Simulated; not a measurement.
**ClO (Pm-3m): cell relaxations under several functionals, by script**

Aim: cell relaxations under several functionals, for ClO (Pm-3m), run from a script.

Program: the Python package of the program. The levels of theory stand in the script. These are calculated values, not measurements.

## (1) The system

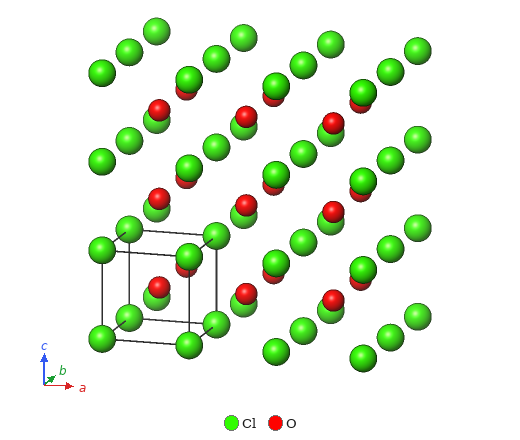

The structure that the script starts from, seen slightly off an axis (chlorine green, oxygen red). 3×2×3 cells are drawn. Atoms on cell faces are repeated.

No structure file is read: the coordinates are typed or built in the script.

## (2) The script

Input file lattice_clo.py:

```python
# -*- coding: utf-8 -*-
"""How the lattice of ClO depends on the functional."""

import dft as az
import numpy as np

def edges_and_angles(cell):
    cell = np.asarray(cell)
    a, b, c = np.linalg.norm(cell, axis=1)
    cosines = cell[1] @ cell[2] / (b * c), cell[0] @ cell[2] / (a * c), cell[0] @ cell[1] / (a * b)
    return (a, b, c, *np.degrees(np.arccos(cosines)))


def main():
    vectors = np.array([
        [3.185217, 0.0, 0.0],
        [0.0, 3.185217, 0.0],
        [0.0, 0.0, 3.185217],
    ])
    structure = (
        az.Lattice.of(vectors)
        .atom("Cl", (0.0, 0.0, 0.0))
        .atom("O", (0.5, 0.5, 0.5))
    )

    model = structure.calculation()
    model = model.kpoints(spacing=0.38)
    model = model.occupations("methfessel_paxton", width=150 * az.meV)
    model = model.scf(tolerance=1e-05)
    model = model.basis(10 * az.Ha)
    model = model.relax(cell=True, force_tolerance=0.05)

    levels = [("lda", "none"), ("pbesol", "none"), ("blyp", "d3bj")]
    print("level            a       b       c    alpha   beta  gamma  V/atom  steps")
    for name, dispersion in levels:
        seen = []
        run = model.functional(name, dispersion=dispersion).session().plan()
        res = run.execute(on_event=lambda e: seen.append(e) if e["event"] == "relax_step" else None)
        cell = res.lattice.cell_ang
        label = name if dispersion == "none" else f"{name}+{dispersion}"
        print("{:13s} {:7.4f} {:7.4f} {:7.4f} {:6.2f} {:6.2f} {:6.2f}".format(label, *edges_and_angles(cell)), f"{abs(np.linalg.det(cell)) / len(res.lattice.sites):7.3f} {len(seen):5d}")


if __name__ == "__main__":
    main()
```

## (3) What the engine is handed

The engine receives this input (first run):

```yaml
crystal:
  lattice:
    - [3.185217, 0.0, 0.0]
    - [0.0, 3.185217, 0.0]
    - [0.0, 0.0, 3.185217]
  atoms:
    - { symbol: Cl, position: [0.0, 0.0, 0.0] }
    - { symbol: O, position: [0.5, 0.5, 0.5] }
basis:
  ecutwfc: 272.11386245988
kpoints:
  mp_grid:
    kspacing: 0.38
hamiltonian:
  xc: lda
  dispersion: none
scf:
  convergence:
    dr2_threshold: 1.0e-05
  occupations:
    method: methfessel_paxton
    width: 0.15
relax:
  f_tol: 0.05
  cell: {}
```

## (4) The run

Started as:

```bash
$ python lattice_clo.py
```

The log of the run:

```text
level            a       b       c    alpha   beta  gamma  V/atom  steps
DeckWarning: basis.ecutwfc = 272.11386245988 eV is below the records' recommended 420 eV, and the density's cutoff is lower with it unless basis.ecutrho_ratio is high enough to keep the records' density cutoff: compare with a run at a higher cutoff
DeckWarning: scf.convergence.dr2_threshold = 1e-5 eV is looser than this run's default, which is 1e-7 eV or tighter. The error in the forces grows as the threshold's square root, so leave the key out unless less accurate forces are enough
DeckWarning: relax.cell: scf.convergence.dr2_threshold = 1e-5 eV is looser than the 2e-10 eV advised for a relaxation that steers and ends on the stress (1e-10 eV for each atom of the cell: 2). What an SCF threshold leaves in a stress goes as its square root, [...]
lda            2.8054  2.8054  2.8054  90.00  90.00  90.00  11.040    27
pbesol         2.8444  2.8444  2.8444  90.00  90.00  90.00  11.506    31
blyp+d3bj      3.0075  3.0075  3.0075  90.00  90.00  90.00  13.601    16
```

(Warnings from the package without file and line, shortened.)

It took 18 s on 1 thread of Arm Neoverse V2, shared host; peak memory 0.34 GiB.

## (5) Inputs of later runs

The engine's inputs for the other runs:

Run 2, against run 1:

```diff
@@ -15 +15 @@
-  xc: lda
+  xc: pbesol
```

Run 3, against run 1:

```diff
@@ -15,2 +15,2 @@
-  xc: lda
-  dispersion: none
+  xc: blyp
+  dispersion: d3bj
```

Lines on the test bed's own set-up are left out of the output.

A comment line of the script is reworded here; the code is as run.

## (6) Run by run

The 3 runs, in the order started:

```csv
run,functional,dispersion,energy (eV/atom),final volume (Å³/atom),pressure (GPa),SCF cycles in all,CPU time (s)
1,lda,none,-796.2614,11.04,-0.02,92,6.1
2,pbesol,none,-807.4353,11.51,-0.05,102,7.4
3,blyp,d3bj,-823.6965,13.60,-0.03,61,4.3
```

Energies are free energies F = E - TS of the smeared occupations. Totals under unlike functionals or potentials can't be compared directly.

## (7) Path of the relaxation of run 1

The steps of the relaxation:

| step | E - E(step 1) (eV/cell) | largest force component (eV/Å) | pressure (GPa) | volume (Å³) |
| --- | --- | --- | --- | --- |
| 1 | 0.0000 | 0.0000 | -16.26 | 32.32 |
| 2 | -1.0789 | 0.0000 | 1.53 | 27.82 |
| 3 | -1.0114 | 0.0000 | 0.01 | 28.15 |
| 4 | -0.4412 | 0.0000 | -14.44 | 28.15 |
| 5 | -1.1941 | 0.0000 | -2.26 | 25.05 |
| 6 | -1.3370 | 0.0000 | 1.62 | 24.24 |
| 7 | -1.2813 | 0.0000 | -0.01 | 24.57 |
| 8 | -0.7283 | 0.0000 | -6.71 | 24.57 |
| 9 | -1.0485 | 0.0000 | 1.99 | 23.22 |
| 10 | -0.9979 | 0.0000 | 0.34 | 23.46 |
| 11 | -0.9870 | 0.0000 | -0.01 | 23.51 |
| 12 | -0.7496 | 0.0000 | -6.16 | 23.51 |
| 13 | -0.9572 | 0.0000 | 0.01 | 22.62 |
| 14 | -0.7375 | 0.0000 | -2.68 | 22.62 |
| 15 | -0.8240 | 0.0000 | 0.09 | 22.25 |
| 16 | -0.8213 | 0.0000 | 0.01 | 22.26 |
| 17 | -0.7764 | 0.0000 | -0.57 | 22.26 |
| 18 | -0.7945 | 0.0000 | 0.10 | 22.18 |
| 19 | -0.7919 | 0.0000 | 0.01 | 22.19 |
| 20 | -0.7762 | 0.0000 | -0.36 | 22.19 |
| 21 | -0.7866 | 0.0000 | 0.02 | 22.15 |
| 22 | -0.7585 | 0.0000 | -0.33 | 22.15 |
| 23 | -0.7673 | 0.0000 | -0.04 | 22.11 |
| 24 | -0.7673 | 0.0000 | -0.25 | 22.11 |
| 25 | -0.7762 | 0.0000 | 0.08 | 22.07 |
| 26 | -0.7741 | 0.0000 | 0.01 | 22.08 |
| 27 | -0.7578 | 0.0000 | -0.02 | 22.08 |

Step 1 is the start. Steps 4, 8, 12, 14, 17, 20, 22, 24 and more each repeat the geometry before them on a plane-wave basis chosen anew, so the energy can jump there without any move. The walk judges its steps with a correction for the finite basis (Pulay term) that this column leaves out, so accepted steps can climb here and lower ones be refused. The cutoff lies under the recommended one, as the log warns, so the cell and pressures carry a basis error.

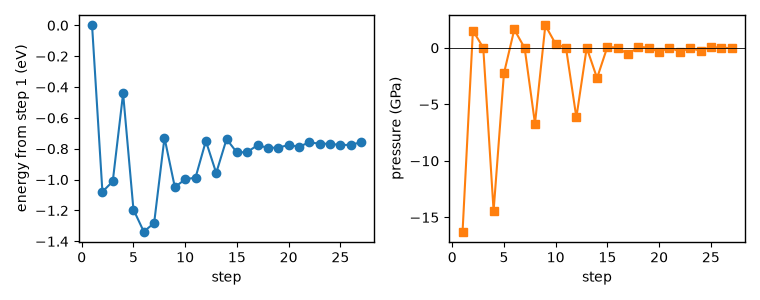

Energy and pressure along the relaxation.

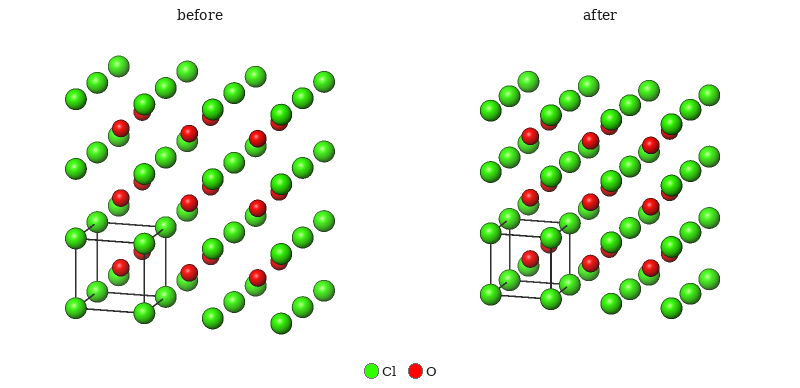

Before and after, at one scale.

|  | before | after | change |
| --- | --- | --- | --- |
| a (Å) | 3.185 | 2.805 | -11.9 % |
| b (Å) | 3.185 | 2.805 | -11.9 % |
| c (Å) | 3.185 | 2.805 | -11.9 % |
| volume (Å³/atom) | 16.16 | 11.04 | -31.7 % |
| shortest distance (Å) | 2.758 | 2.430 | -11.9 % |
| space group (0.01 Å) | Pm-3m | Pm-3m | same |

The run keeps the 48 symmetry operations of the start, so it could not have lowered the symmetry.

## (8) The relaxation of run 3, step by step

The steps of the relaxation:

| step | energy from step 1 (eV/cell) | largest force component (eV/Å) | pressure (GPa) | volume (Å³) |
| --- | --- | --- | --- | --- |
| 1 | 0.0000 | 0.0000 | -7.80 | 32.32 |
| 2 | -0.8038 | 0.0000 | 13.40 | 27.82 |
| 3 | -0.3796 | 0.0000 | -0.07 | 30.50 |
| 4 | -0.3826 | 0.0000 | 0.00 | 30.49 |
| 5 | -0.1075 | 0.0000 | -7.41 | 30.49 |
| 6 | -0.4553 | 0.0000 | -2.33 | 28.79 |
| 7 | -0.5785 | 0.0000 | 0.10 | 28.07 |
| 8 | -0.5739 | 0.0000 | 0.00 | 28.10 |
| 9 | -0.1731 | 0.0000 | -2.82 | 28.10 |
| 10 | -0.3389 | 0.0000 | 0.12 | 27.29 |
| 11 | -0.3330 | 0.0000 | 0.01 | 27.32 |
| 12 | -0.1903 | 0.0000 | -0.40 | 27.32 |
| 13 | -0.2128 | 0.0000 | 0.00 | 27.22 |
| 14 | -0.1977 | 0.0000 | -0.06 | 27.22 |
| 15 | -0.2012 | 0.0000 | 0.01 | 27.20 |
| 16 | -0.2012 | 0.0000 | -0.03 | 27.20 |

Step 1 is the start. Steps 5, 9, 12, 14, 16 each repeat the geometry before them on a plane-wave basis chosen anew, so the energy can jump there without any move. Step 2 was tried and not accepted. The walk judges its steps with a correction for the finite basis (Pulay term) that this column leaves out, so accepted steps can climb here and lower ones be refused. The cutoff lies under the recommended one, as the log warns, so the cell and pressures carry a basis error.

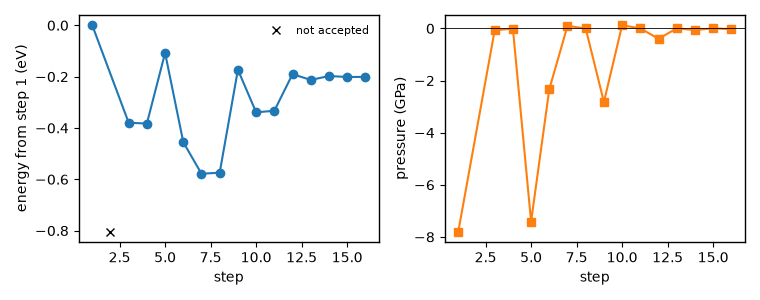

Energy and pressure along the relaxation.

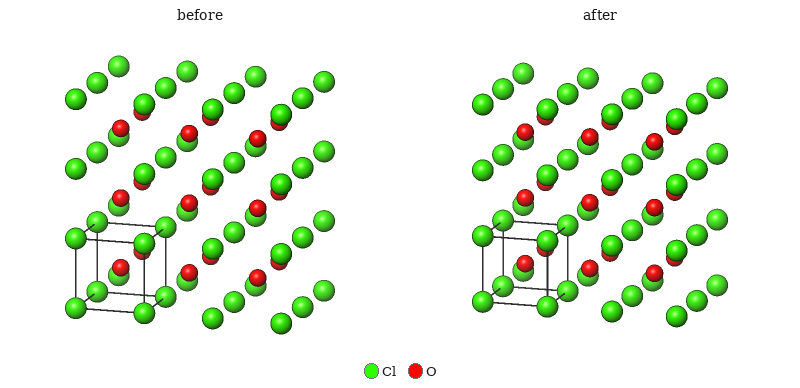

Before and after, at one scale.

|  | before | after | change |
| --- | --- | --- | --- |
| a (Å) | 3.185 | 3.007 | -5.6 % |
| b (Å) | 3.185 | 3.007 | -5.6 % |
| c (Å) | 3.185 | 3.007 | -5.6 % |
| volume (Å³/atom) | 16.16 | 13.60 | -15.8 % |
| shortest distance (Å) | 2.758 | 2.605 | -5.6 % |
| space group (0.01 Å) | Pm-3m | Pm-3m | same |

Forces and stress were held to the start's 48 operations: a distortion of lower symmetry was not tested.

## (9) Outcome

| quantity | value |
| --- | --- |
| runs compared | 3 |
| ClO (run 1): relaxed volume, space group | 11.04 Å³/atom, Pm-3m |
| ClO (run 2): relaxed volume, space group | 11.51 Å³/atom, Pm-3m |
| ClO (run 3): relaxed volume, space group | 13.60 Å³/atom, Pm-3m |

What this shows: Runs 1, 2, 3: each has a cutoff under the recommended one, so what rests on them isn't a property of the system. From smallest to largest: LDA (11.04 Å³ an atom, -31.7 % against the start), PBEsol (11.51 Å³ an atom, -28.8 % against the start) and BLYP+D3BJ (13.60 Å³ an atom, -15.8 % against the start). The spread is 23.2 % in volume. Notes:
- The cutoff lies under the one recommended for these potentials.
- The cell holds an odd number of electrons and is run without spin, so a magnetic state may lie lower.
- Forces vanish by symmetry, so the ions can't move, and the end may be a saddle.
- BLYP and dispersion corrections can be off by several per cent in the lattices of metals, and by several GPa in the pressure at a fixed cell.
- The mesh is modest for a metal, so energies can be off by several to tens of meV an atom and pressures by half a GPa or more; differences at equal mesh fare better.
- The structure comes from a database of computed cells and needn't be a stable or known phase.
